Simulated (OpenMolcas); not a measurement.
## Fe³⁺: multiconfigurational calculation

- system: Fe³⁺, among 5 point charges of −2 e at 1.84 Å, trigonal bipyramid (D3h), axial distortion 1.09, whose field is part of the energies.
- method: state-averaged SS-CASPT2, IPEA shift 0.25, imaginary shift 0.1 hartree, closed shells 3s 3p correlated, active space 5 electrons in the shell 3d, basis ANO-RCC-VDZP, DKH2 scalar Hamiltonian, spin-orbit coupling by RASSI with atomic mean-field integrals (OpenMolcas)

Input file:
```
&GATEWAY
Coord
1

Fe 0.0 0.0 0.0
Basis=ANO-RCC-VDZP
Group=NoSym
NoMove
AngMom=0.0 0.0 0.0
AMFI
XField
5 Angstrom 0
1.840000 0.000000 0.000000 -2.000000
-0.920000 1.593487 0.000000 -2.000000
-0.920000 -1.593487 0.000000 -2.000000
0.000000 0.000000 2.005600 -2.000000
0.000000 0.000000 -2.005600 -2.000000
&SEWARD
&RASSCF
FileOrb=start.orb
Symmetry=1
Spin=6
nActEl=5 0 0
Inactive=9
Ras2=5
CIRoot=1 1 1
SDav=1
CIMx=300
Iter=120 100
PrWF=0.3
OrbListing=Nothing
MaxOrb=0
>>> COPY $Project.JobIph JOB001
&RASSCF
FileOrb=start.orb
Symmetry=1
Spin=4
nActEl=5 0 0
Inactive=9
Ras2=5
CIRoot=24 24 1
SDav=24
CIMx=300
Iter=120 100
PrWF=0.3
OrbListing=Nothing
MaxOrb=0
>>> COPY $Project.JobIph JOB002
&RASSCF
FileOrb=start.orb
Symmetry=1
Spin=2
nActEl=5 0 0
Inactive=9
Ras2=5
CIRoot=75 75 1
SDav=75
CIMx=300
Iter=120 100
PrWF=0.3
OrbListing=Nothing
MaxOrb=0
>>> COPY $Project.JobIph JOB003
&RASSI
NrOfJobIphs=3 1 24 75
1
1 2 3 4 5 6 7 8 9 10 11 12 13 14 15 16 17 18 19 20 21 22 23 24
1 2 3 4 5 6 7 8 9 10 11 12 13 14 15 16 17 18 19 20 21 22 23 24 25 26 27
28 29 30 31 32 33 34 35 36 37 38 39 40 41 42 43 44 45 46 47 48 49 50 51
52 53 54 55 56 57 58 59 60 61 62 63 64 65 66 67 68 69 70 71 72 73 74 75
IphNames
JOB001
JOB002
JOB003
EJob
SpinOrbit
DIPRint=1.0
SOCoupling=1000.0
Subsets=2
Property=9
'ANGMOM' 1 'ANGMOM' 2 'ANGMOM' 3 'MLTPL  1' 1 'MLTPL  1' 2 'MLTPL  1' 3
'AMFI' 1 'AMFI' 2 'AMFI' 3
SOProperty=3
'ANGMOM' 1 'ANGMOM' 2 'ANGMOM' 3
>>> COPY JOB001 $Project.JobIph
&CASPT2
Multistate=1 1
Frozen=5
IPEA=0.25
Imaginary=0.1
MaxIter=60
WThr=0.0 0.3 0.05
PrWF=0.5
NoMix
>>> COPY JOB002 $Project.JobIph
&CASPT2
Multistate=24 1 2 3 4 5 6 7 8 9 10 11 12 13 14 15 16 17 18 19 20 21 22
23 24
NoMult
Frozen=5
IPEA=0.25
Imaginary=0.1
MaxIter=60
WThr=0.0 0.3 0.05
PrWF=0.5
NoMix
>>> COPY JOB003 $Project.JobIph
&CASPT2
Multistate=75 1 2 3 4 5 6 7 8 9 10 11 12 13 14 15 16 17 18 19 20 21 22
23 24 25 26 27 28 29 30 31 32 33 34 35 36 37 38 39 40 41 42 43 44 45 46
47 48 49 50 51 52 53 54 55 56 57 58 59 60 61 62 63 64 65 66 67 68 69 70
71 72 73 74 75
NoMult
Frozen=5
IPEA=0.25
Imaginary=0.1
MaxIter=60
WThr=0.0 0.3 0.05
PrWF=0.5
NoMix
```

The file start.orb holds starting orbitals from an earlier step. A driver script formed the levels outside the program, from RASSI's spin-orbit matrix and the CASPT2 energies (for multi-state variants, the effective Hamiltonian), averaged over the components of each term or state. The log and the time are those of the CASPT2 step.

Hardware: 1 CPU thread, shared host.

Log (extracts):
```
--- CASPT2 ---
Orbital specifications:
      -----------------------

      Symmetry species                           1
                                                 a
      Frozen orbitals                            5
      Inactive orbitals                          4
      Active orbitals                            5
      Secondary orbitals                        20
      Deleted orbitals                           0
      Number of basis functions                 34
Type of calculation                        SS-CASPT2
      Fock operator                              state-specific
      IPEA shift                                 0.25
      Real shift                                 0.00
      Imaginary shift                            0.10
      The input orbitals will be transformed to quasi-canonical
Reference energy:       -1277.8263238840
      E2 (Non-variational):      -0.2651169981
      Shift correction:          -0.0000823684
      E2 (Variational):          -0.2651993665
      Total energy:           -1278.0915232505
      Residual norm:              0.0000005199
      Reference weight:           0.96030
      Contributions to the CASPT2 correlation energy
      Active & Virtual Only:         -0.0527833693
      One Inactive Excited:          -0.1362869123
      Two Inactive Excited:          -0.0760467164
::    CASPT2 Root  1     Total energy:  -1278.09152325
--- CASPT2 ---
Orbital specifications:
      -----------------------

      Symmetry species                           1
                                                 a
      Frozen orbitals                            5
      Inactive orbitals                          4
      Active orbitals                            5
      Secondary orbitals                        20
      Deleted orbitals                           0
      Number of basis functions                 34
Type of calculation                        SS-CASPT2
      Fock operator                              state-specific
      IPEA shift                                 0.25
      Real shift                                 0.00
      Imaginary shift                            0.10
      The input orbitals will be transformed to quasi-canonical
Reference energy:       -1277.6624625128
      E2 (Non-variational):      -0.2773763356
      Shift correction:          -0.0001050267
      E2 (Variational):          -0.2774813623
      Total energy:           -1277.9399438750
      Residual norm:              0.0000004755
      Reference weight:           0.95709
      Contributions to the CASPT2 correlation energy
      Active & Virtual Only:         -0.0579676580
      One Inactive Excited:          -0.1418428627
      Two Inactive Excited:          -0.0775658148
Reference energy:       -1277.6624625127
      E2 (Non-variational):      -0.2773763688
      Shift correction:          -0.0001052150
      E2 (Variational):          -0.2774815838
      Total energy:           -1277.9399440965
      Residual norm:              0.0000004753
      Reference weight:           0.95709
      Contributions to the CASPT2 correlation energy
      Active & Virtual Only:         -0.0579678326
      One Inactive Excited:          -0.1418427372
      Two Inactive Excited:          -0.0775657990
::    CASPT2 Root  1     Total energy:  -1277.93994388
::    CASPT2 Root  2     Total energy:  -1277.93994410
::    CASPT2 Root  3     Total energy:  -1277.93544576
::    CASPT2 Root  4     Total energy:  -1277.93537589
::    CASPT2 Root  5     Total energy:  -1277.93522832
::    CASPT2 Root  6     Total energy:  -1277.93517980
::    CASPT2 Root  7     Total energy:  -1277.93510329
::    CASPT2 Root  8     Total energy:  -1277.93496257
::    CASPT2 Root  9     Total energy:  -1277.93322856
::    CASPT2 Root 10     Total energy:  -1277.92085867
::    CASPT2 Root 11     Total energy:  -1277.90788928
::    CASPT2 Root 12     Total energy:  -1277.90788921
::    CASPT2 Root 13     Total energy:  -1277.90397259
::    CASPT2 Root 14     Total energy:  -1277.90396840
::    CASPT2 Root 15     Total energy:  -1277.90415813
::    CASPT2 Root 16     Total energy:  -1277.90411566
::    CASPT2 Root 17     Total energy:  -1277.90159863
::    CASPT2 Root 18     Total energy:  -1277.83665911
::    CASPT2 Root 19     Total energy:  -1277.83592739
::    CASPT2 Root 20     Total energy:  -1277.83587152
::    CASPT2 Root 21     Total energy:  -1277.83230934
::    CASPT2 Root 22     Total energy:  -1277.83231094
::    CASPT2 Root 23     Total energy:  -1277.82979677
::    CASPT2 Root 24     Total energy:  -1277.82992234
--- CASPT2 ---
Orbital specifications:
      -----------------------

      Symmetry species                           1
                                                 a
      Frozen orbitals                            5
      Inactive orbitals                          4
      Active orbitals                            5
      Secondary orbitals                        20
      Deleted orbitals                           0
      Number of basis functions                 34
Type of calculation                        SS-CASPT2
      Fock operator                              state-specific
      IPEA shift                                 0.25
      Real shift                                 0.00
      Imaginary shift                            0.10
      The input orbitals will be transformed to quasi-canonical
Reference energy:       -1277.5897198286
      E2 (Non-variational):      -0.2778823179
      Shift correction:          -0.0001140323
      E2 (Variational):          -0.2779963502
      Total energy:           -1277.8677161788
      Residual norm:              0.0000003689
      Reference weight:           0.95645
      Contributions to the CASPT2 correlation energy
      Active & Virtual Only:         -0.0559324165
      One Inactive Excited:          -0.1515988723
      Two Inactive Excited:          -0.0703510291
Reference energy:       -1277.5897198275
      E2 (Non-variational):      -0.2777907772
      Shift correction:          -0.0001142872
      E2 (Variational):          -0.2779050645
      Total energy:           -1277.8676248920
      Residual norm:              0.0000003702
      Reference weight:           0.95647
      Contributions to the CASPT2 correlation energy
      Active & Virtual Only:         -0.0559258630
      One Inactive Excited:          -0.1515198290
      Two Inactive Excited:          -0.0703450853
::    CASPT2 Root  1     Total energy:  -1277.86771618
::    CASPT2 Root  2     Total energy:  -1277.86762489
::    CASPT2 Root  3     Total energy:  -1277.86759243
::    CASPT2 Root  4     Total energy:  -1277.86759195
::    CASPT2 Root  5     Total energy:  -1277.86567237
::    CASPT2 Root  6     Total energy:  -1277.86565867
::    CASPT2 Root  7     Total energy:  -1277.86536040
::    CASPT2 Root  8     Total energy:  -1277.86539712
::    CASPT2 Root  9     Total energy:  -1277.86246843
::    CASPT2 Root 10     Total energy:  -1277.86460339
::    CASPT2 Root 11     Total energy:  -1277.86422451
::    CASPT2 Root 12     Total energy:  -1277.86195061
::    CASPT2 Root 13     Total energy:  -1277.86184057
::    CASPT2 Root 14     Total energy:  -1277.85563855
::    CASPT2 Root 15     Total energy:  -1277.85563856
::    CASPT2 Root 16     Total energy:  -1277.85236487
::    CASPT2 Root 17     Total energy:  -1277.85245219
::    CASPT2 Root 18     Total energy:  -1277.84943422
::    CASPT2 Root 19     Total energy:  -1277.84142952
::    CASPT2 Root 20     Total energy:  -1277.84140661
::    CASPT2 Root 21     Total energy:  -1277.84330991
::    CASPT2 Root 22     Total energy:  -1277.83842539
::    CASPT2 Root 23     Total energy:  -1277.83859728
::    CASPT2 Root 24     Total energy:  -1277.83398910
::    CASPT2 Root 25     Total energy:  -1277.83398905
::    CASPT2 Root 26     Total energy:  -1277.82194059
::    CASPT2 Root 27     Total energy:  -1277.82195733
::    CASPT2 Root 28     Total energy:  -1277.81911489
::    CASPT2 Root 29     Total energy:  -1277.81795055
::    CASPT2 Root 30     Total energy:  -1277.81798400
```

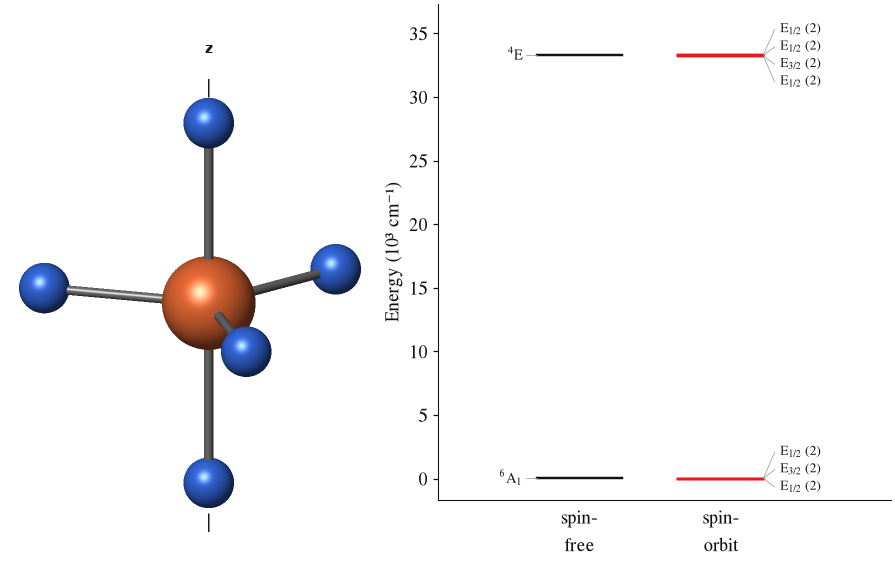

**Figure 1.** Fe³⁺ (3d⁵) among 5 point charges of −2 e at 1.84 Å, arranged as: trigonal bipyramid (D3h), axial distortion 1.09, with its levels. Labels give the representation in O, Td, D4 or D3 as the site allows (double group for half-integer spin) where it could be assigned and, in brackets, the degeneracy; spin-free states, where drawn, share the zero of the spin-orbit levels. The ground level is E₁/₂, a Kramers doublet, 100 % from states of spin multiplicity 6. Its principal g values are 2.00, 6.01 and 6.01, easy-plane. The next level lies at 0.15 cm⁻¹ (E₃/₂). The lowest spin-free state is ⁶A₁, from the free-ion S term.

Key numbers:

| quantity | value |
| --- | --- |
| outcome | converged |
| energy of the lowest spin-free term | −1278.09152 hartree |
| energy of the lowest spin-orbit level | −1278.09167 hartree |
| CASPT2 correlation energy | −0.2652 hartree |
| largest spread among components of a term | 37.7 cm⁻¹ |
| lowest reference weight | 0.948 |
| wall time | 11 s |

Remarks:

Caveats: point charges lack covalency, field too small at true ligand charges; small active space favours high spin, ground spin may be wrong.
